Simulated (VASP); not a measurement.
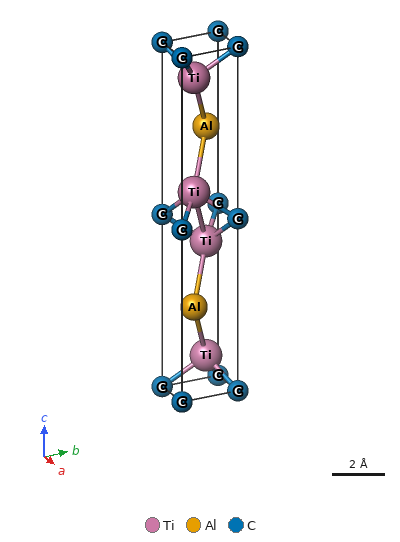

Figure 1. The structure (ball-and-stick view of the cell of the calculation, seen slightly off an axis).

Core levels calculation, with input and output: Ti$_{2}$AlC (part 1 of 2)

System: Ti$_{2}$AlC (P6₃/mmc, 8 atoms in the cell).
Method: Kohn-Sham DFT of a periodic cell, PBEsol, VASP PAW PBE potentials, recommended, no spin polarisation (VASP 6.6.1).

The structure derives from a Materials Project entry.

## INCAR
```
SYSTEM = Ti2AlC
  PREC = Accurate
  ENCUT = 300
  EDIFF = 1E-6
  ISMEAR = 1
  SIGMA = 0.1
  LREAL = .False.
  LASPH = .True.
  NELM = 80
  ALGO = Normal
  ISIF = 2
  LWAVE = .False.
  LCHARG = .False.
  GGA = PS
  ICORELEVEL = 2
  CLNT = 1
  CLN = 2
  CLL = 1
  CLZ = 1
  NELECT = 63.0
  KPAR = 4
```

## KPOINTS
```
regular mesh
0
Gamma
  11 11 3
  0 0 0
```

## POSCAR
```
Ti2AlC
1.0
    3.0574483750      0.0000000000      0.0000000000
   -1.5287241880      2.6478279640      0.0000000000
    0.0000000000      0.0000000000     13.6859801900
Ti Ti Al C
1 3 2 2
Direct
    0.3333333300      0.6666666700      0.0840131100
    0.6666666700      0.3333333300      0.5840131100
    0.6666666700      0.3333333300      0.9159868900
    0.3333333300      0.6666666700      0.4159868900
    0.3333333300      0.6666666700      0.7500000000
    0.6666666700      0.3333333300      0.2500000000
    0.0000000000      0.0000000000      0.0000000000
    0.0000000000      0.0000000000      0.5000000000
```

Machine: 4 threads of Intel Xeon @ 2.50GHz (Skylake/Cascade Lake), 128 GiB of memory available, shared host.

Launch command:
```bash
cat potpaw_PBE.64/Ti_sv/POTCAR potpaw_PBE.64/Ti_sv/POTCAR potpaw_PBE.64/Al/POTCAR potpaw_PBE.64/C/POTCAR > POTCAR
mpirun -np 4 vasp_std > vasp.out
```

## OSZICAR
```
N       E                     dE             d eps       ncg     rms          rms(c)
DAV:   1     0.356956472147E+03    0.35696E+03   -0.23866E+04  3132   0.141E+03
DAV:   2    -0.248992855433E+03   -0.60595E+03   -0.59231E+03  3157   0.485E+02
DAV:   3    -0.342513809582E+03   -0.93521E+02   -0.90426E+02  5096   0.162E+02
DAV:   4    -0.352078020588E+03   -0.95642E+01   -0.94927E+01  4286   0.482E+01
DAV:   5    -0.352902518465E+03   -0.82450E+00   -0.82424E+00  4657   0.120E+01    0.539E+01
DAV:   6    -0.514985771070E+03   -0.16208E+03   -0.34368E+03  4363   0.263E+02    0.571E+01
DAV:   7    -0.382129137434E+03    0.13286E+03   -0.76801E+02  5144   0.166E+02    0.476E+01
DAV:   8    -0.345893177840E+03    0.36236E+02   -0.28393E+02  4526   0.913E+01    0.266E+01
DAV:   9    -0.334219339028E+03    0.11674E+02   -0.52842E+01  4691   0.344E+01    0.204E+01
DAV:  10    -0.328635436368E+03    0.55839E+01   -0.83344E+00  4624   0.171E+01    0.162E+01
DAV:  11    -0.324337583332E+03    0.42979E+01   -0.52239E+01  4223   0.353E+01    0.143E+01
DAV:  12    -0.325322233531E+03   -0.98465E+00   -0.56360E+01  4274   0.336E+01    0.110E+01
DAV:  13    -0.323585061057E+03    0.17372E+01   -0.51641E+00  4212   0.114E+01    0.578E+00
DAV:  14    -0.324065015437E+03   -0.47995E+00   -0.10643E+00  4278   0.527E+00    0.781E+00
DAV:  15    -0.323111704900E+03    0.95331E+00   -0.46009E+00  4211   0.105E+01    0.108E+00
DAV:  16    -0.323137804956E+03   -0.26100E-01   -0.23748E-01  4060   0.214E+00    0.119E+00
DAV:  17    -0.323126792938E+03    0.11012E-01   -0.10669E-01  4258   0.177E+00    0.416E-01
DAV:  18    -0.323126821653E+03   -0.28716E-04   -0.69069E-03  4497   0.676E-01    0.434E-01
DAV:  19    -0.323125032483E+03    0.17892E-02   -0.78012E-03  4540   0.499E-01    0.102E-01
DAV:  20    -0.323125233969E+03   -0.20149E-03   -0.14755E-03  4279   0.238E-01    0.162E-01
DAV:  21    -0.323125232061E+03    0.19081E-05   -0.14321E-04  4550   0.719E-02    0.157E-01
DAV:  22    -0.323124968471E+03    0.26359E-03   -0.11199E-03  4265   0.160E-01    0.104E-02
DAV:  23    -0.323124969346E+03   -0.87502E-06   -0.37125E-05  3929   0.308E-02    0.838E-03
DAV:  24    -0.323124967827E+03    0.15199E-05   -0.24628E-06  2886   0.988E-03    0.711E-03
DAV:  25    -0.323124967981E+03   -0.15418E-06   -0.45803E-07  2139   0.465E-03
   1 F= -.32312497E+03 E0= -.32312404E+03  d E =-.278305E-02
```

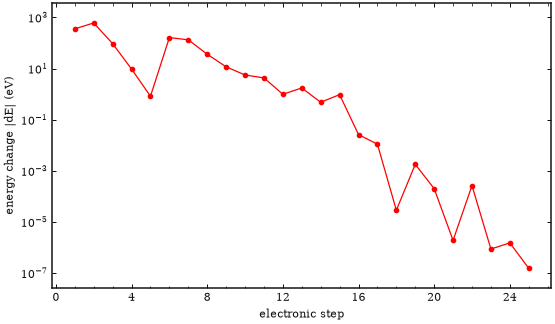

Figure 2. Convergence of the self-consistent field: energy change |dE| against the electronic step. It takes 25 electronic steps. The density is held fixed in the first few steps, and dE rises again when its update begins.

## Parts of OUTCAR
```
SYSTEM = Ti2AlC
   PREC = Accurate
   ENCUT = 300
   EDIFF = 1E-6
   ISMEAR = 1
   LREAL = .False.
   LASPH = .True.
   NELM = 80
   ISIF = 2
   GGA = PS
   NELECT = 63.0

 ion  position               nearest neighbor table
   1  0.333  0.667  0.084-   7 2.11   7 2.11   7 2.11   6 2.88   6 2.88   6 2.88   3 2.90   3 2.90
                             3 2.90
   2  0.667  0.333  0.584-   8 2.11   8 2.11   8 2.11   5 2.88   5 2.88   5 2.88   4 2.90   4 2.90
                             4 2.90
   3  0.667  0.333  0.916-   7 2.11   7 2.11   7 2.11   5 2.88   5 2.88   5 2.88   1 2.90   1 2.90
                             1 2.90
   4  0.333  0.667  0.416-   8 2.11   8 2.11   8 2.11   6 2.88   6 2.88   6 2.88   2 2.90   2 2.90
                             2 2.90
   5  0.333  0.667  0.750-   2 2.88   3 2.88   2 2.88   3 2.88   2 2.88   3 2.88
   6  0.667  0.333  0.250-   1 2.88   4 2.88   1 2.88   4 2.88   1 2.88   4 2.88
   7  0.000  0.000  0.000-   1 2.11   3 2.11   3 2.11   1 2.11   3 2.11   1 2.11
   8  0.000  0.000  0.500-   2 2.11   4 2.11   2 2.11   4 2.11   2 2.11   4 2.11

  LATTYP: Found a hexagonal cell.
 ALAT       =     3.0574483750
 C/A-ratio  =     4.4762751522

  Lattice vectors:

 A1 = (   3.0574483750,   0.0000000000,   0.0000000000)
 A2 = (  -1.5287241880,   2.6478279640,   0.0000000000)
 A3 = (   0.0000000000,   0.0000000000,  13.6859801900)

Analysis of symmetry for initial positions (statically):
=====================================================================
 Subroutine PRICEL returns:
 Original cell was already a primitive cell.

 Routine SETGRP: Setting up the symmetry group for a
 hexagonal supercell.

 Subroutine GETGRP returns: Found  6 space group operations
 (whereof  6 operations were pure point group operations)
 out of a pool of 24 trial point group operations.

The static configuration has the point symmetry C_3v.

Analysis of symmetry for dynamics (positions and initial velocities):
=====================================================================
 Subroutine PRICEL returns:
 Original cell was already a primitive cell.

 Routine SETGRP: Setting up the symmetry group for a
 hexagonal supercell.

 Subroutine GETGRP returns: Found  6 space group operations
 (whereof  6 operations were pure point group operations)
 out of a pool of 24 trial point group operations.

The dynamic configuration has the point symmetry C_3v.

 Subroutine INISYM returns: Found  6 space group operations
 (whereof  6 operations are pure point group operations),
 and found     1 'primitive' translations

----------------------------------------------------------------------------------------

                                     Primitive cell

  volume of cell :     110.7962

  direct lattice vectors                    reciprocal lattice vectors
     3.057448375  0.000000000  0.000000000     0.327070118  0.188834021  0.000000000
    -1.528724188  2.647827964  0.000000000     0.000000000  0.377668041  0.000000000
     0.000000000  0.000000000 13.685980190     0.000000000  0.000000000  0.073067474

  length of vectors
     3.057448375  3.057448376 13.685980190     0.377668041  0.377668041  0.073067474

  position of ions in fractional coordinates (direct lattice)
     0.333333330  0.666666670  0.084013110
     0.666666670  0.333333330  0.584013110
     0.666666670  0.333333330  0.915986890
     0.333333330  0.666666670  0.415986890
     0.333333330  0.666666670  0.750000000
     0.666666670  0.333333330  0.250000000
     0.000000000  0.000000000  0.000000000
     0.000000000  0.000000000  0.500000000

  ion indices of the primitive-cell ions
   primitive index   ion index
                 1           1
                 2           2
                 3           3
                 4           4
                 5           5
                 6           6
                 7           7
                 8           8

----------------------------------------------------------------------------------------

 KPOINTS: regular mesh

Automatic generation of k-mesh.
 Grid dimensions read from file:
 generate k-points for:   11   11    3

 Generating k-lattice:

  Cartesian coordinates                     Fractional coordinates (reciprocal lattice)
     0.029733647  0.017166729  0.000000000     0.090909091  0.000000000  0.000000000
     0.000000000  0.034333458  0.000000000     0.000000000  0.090909091  0.000000000
     0.000000000  0.000000000  0.024355825     0.000000000  0.000000000  0.333333333

  Length of vectors
     0.034333458  0.034333458  0.024355825

  Shift w.r.t. Gamma in fractional coordinates (k-lattice)
     0.000000000  0.000000000  0.000000000

 Subroutine IBZKPT returns following result:
 ===========================================

 Found     42 irreducible k-points:

 Following reciprocal coordinates:
            Coordinates               Weight
  0.000000  0.000000  0.000000      1.000000
  0.090909  0.000000  0.000000      6.000000
  0.181818 -0.000000  0.000000      6.000000
  0.272727  0.000000  0.000000      6.000000
  0.363636  0.000000  0.000000      6.000000
  0.454545  0.000000  0.000000      6.000000
  0.090909  0.090909  0.000000      6.000000
  0.181818  0.090909  0.000000     12.000000
  0.272727  0.090909  0.000000     12.000000
  0.363636  0.090909  0.000000     12.000000
  0.454545  0.090909  0.000000      6.000000
  0.181818  0.181818  0.000000      6.000000
  0.272727  0.181818  0.000000     12.000000
  0.363636  0.181818  0.000000     12.000000
  0.272727  0.272727  0.000000      6.000000
  0.363636  0.272727  0.000000      6.000000
  0.000000  0.000000  0.333333      2.000000
  0.090909  0.000000  0.333333      6.000000
  0.000000  0.090909  0.333333      6.000000
  0.181818 -0.000000  0.333333      6.000000
  0.000000  0.181818  0.333333      6.000000
  0.272727  0.000000  0.333333      6.000000
  0.000000  0.272727  0.333333      6.000000
  0.363636  0.000000  0.333333      6.000000
 [... further k-points ...]
   k-points           NKPTS =     42   k-points in BZ     NKDIM =     42   number of bands    NBANDS=     37
   number of dos      NEDOS =    301   number of ions     NIONS =      8
   total plane-waves  NPLWV =  25920
   dimension x,y,z NGX =    18 NGY =   18 NGZ =   80
   dimension x,y,z NGXF=    36 NGYF=   36 NGZF=  160
   ions per type =               1   3   2   2
   NGX,Y,Z   is equivalent  to a cutoff of   9.79,  9.79,  9.72 a.u.
   NGXF,Y,Z  is equivalent  to a cutoff of  19.57, 19.57, 19.44 a.u.
 SYSTEM =  Ti2AlC
   PREC   = accura    normal or accurate (medium, high low for compatibility)
   ISTART =      0    job   : 0-new  1-cont  2-samecut
   ICHARG =      2    charge: 1-file 2-atom 10-const
   ISPIN  =      1    spin polarized calculation?
   LNONCOLLINEAR =      F non collinear calculations
   LSORBIT =      F    spin-orbit coupling
   LASPH  =      T    aspherical Exc in radial PAW
   ENCUT  =  300.0 eV  22.05 Ry    4.70 a.u.   4.32  4.32 19.33*2*pi/ulx,y,z
   NELM   =     80;   NELMIN=  2; NELMDL= -5     # of ELM steps
   EDIFF  = 0.1E-05   stopping-criterion for ELM
   LREAL  =      F    real-space projection
   EDIFFG = 0.1E-04   stopping-criterion for IOM
   NSW    =      0    number of steps for IOM
   IBRION =     -1    ionic relax: 0-MD 1-quasi-New 2-CG
   NFREE  =      0    steps in history (QN), initial steepest desc. (CG)
   ISIF   =      2    stress and relaxation
   ISYM   =      2    0-nonsym 1-usesym 2-fastsym
   POTIM  = 0.5000    time-step for ionic-motion
   TEBEG  =    0.0;   TEEND  =   0.0 temperature during run
   PSTRESS=    0.0 pullay stress
   NELECT =      63.0000    total number of electrons
   NUPDOWN=      -1.0000    fix difference up-down
   EMIN   =  10.00;   EMAX   =-10.00  energy-range for DOS
   EFERMI =   0.00;   METHOD = LEGACY
   ISMEAR =     1;   SIGMA  =   0.10  broadening in eV -4-tet -1-fermi 0-gaus
   EFERMI_NEDOS =   21; number of points for ismear=-14 and -15
   IALGO  =     38    algorithm
   IMIX   =      4    mixing-type and parameters
     AMIX     =   0.40;   BMIX     =  1.00
     AMIX_MAG =   1.60;   BMIX_MAG =  1.00
  volume/ion in A,a.u.               =      13.85        93.46
  Fermi-wavevector in a.u.,A,eV,Ry     =   1.356272  2.562982 25.027554  1.839473
  Thomas-Fermi vector in A             =   2.483289
   LORBIT       =      0    0 simple, 1 ext, 2 COOP (PROOUT), +10 PAW based schemes
   GGA     = PS    functional components
   LHFCALC =     F    Hartree Fock is set to
   AEXX    =    0.0000 exact exchange contribution
   IVDW    =     0    specifies the selected vdW correction
   LEPSILON=     F    determine dielectric tensor
   LRPA    =     F    only Hartree local field effects (RPA)
 non-spin polarized calculation
 Methfessel and Paxton  Order N= 1 SIGMA  =   0.10
  energy-cutoff  :      300.00
  volume of cell :      110.80
 maximum number of plane-waves:      1353
 NGX is ok and might be reduce to    18
   NGX =  9   NGY =  9   NGZ = 39

 number of electron      63.0000045 magnetization

 Free energy of the ion-electron system (eV)
  ---------------------------------------------------
  ext. energy  EPLUGINS =         0.00000000
  ---------------------------------------------------
  free energy    TOTEN  =      -323.12496798 eV

  energy without entropy =     -323.12218493  energy(sigma->0) =     -323.12404030

 the core state eigenenergies are
   1-  1s  -4929.0917  2s   -560.7306  2p   -473.2259
   2-  1s  -4854.8114  2s   -523.4081  2p   -430.7008
   3-  1s  -4854.9476  2s   -523.5329  2p   -430.8268
   4-  1s  -4854.8118  2s   -523.4033  2p   -430.6965
   5-  1s  -1497.3066  2s    -94.6417  2p    -56.0966
   6-  1s  -1497.5476  2s    -94.8069  2p    -56.2653
   7-  1s   -258.0001
   8-  1s   -257.4787

 E-fermi :   7.8108     XC(G=0): -11.5211     alpha+bet :-16.5845
```

Cost: the VASP run behind this (8 atoms in its input) took 43 s of wall time on 4 MPI ranks of Intel Xeon Platinum 8259CL (Skylake/Cascade Lake). The machine was shared, so the time is rough.
